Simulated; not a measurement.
**F in [He] 2s2 2p5: an all-electron calculation**

What are the levels of neutral fluorine, how large are its shells, and how does its energy divide?

Method: non-relativistic Kohn-Sham, exchange-only LDA, spin-polarised, spherical densities, point nucleus; open shells are filled with parallel spins first. Code: a radial shooting solver on a logarithmic mesh, Libxc functionals.

### 1 The system

```
element       : fluorine (Z = 9)
charge        : 0
electrons     : 9
configuration : [He] 2s2 2p5
```

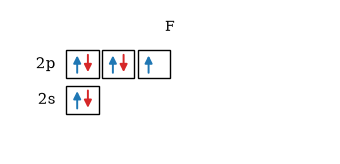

Outer shells as boxes.

### 2 Self-consistent calculation

The run's settings:

```text
Z 9
configuration [He] 2s2 2p5 3s0 3p0 3d0
relativity non-relativistic
functional lda,
spin polarised
nucleus point
```

Run with:

```
python run_ks.py task.json out
```

The same process makes all the runs of this session.

Q: Predict the outcome of this run.

As calculated:

| quantity | value |
| --- | --- |
| total energy | -98.47398 hartree |
| exchange-correlation share of it | 9.11 % |
| −T/E | 1.0000 |
| highest occupied level | 2p down, -8.869 eV |
| most extended occupied level | 2p down, <r> = 1.14 bohr |
| radius at density 0.001 e/bohr³ | 3.15 bohr |
| maxima of the radial density | 2 |
| ionisation energy, NIST | 17.423 (exp.) eV |

What this shows: 2 principal shells are occupied and 2 maxima appear in the radial density. −T/E = 1.0000, near the virial value of 1. Minus the highest eigenvalue, 8.869 eV, is 51 % of the tabulated ionisation energy (17.423 eV); the potential of a semilocal functional falls off too fast, so its top eigenvalue is too shallow. Open shells are spherical and high-spin; term and fine-structure splittings are not resolved.

**Sources of the measured values.**

NIST reports: ionisation energy of F 17.4228 eV.

Timing: the run behind this took 0.08 s of wall time on one thread of Arm Neoverse V2. The host was shared with other jobs.
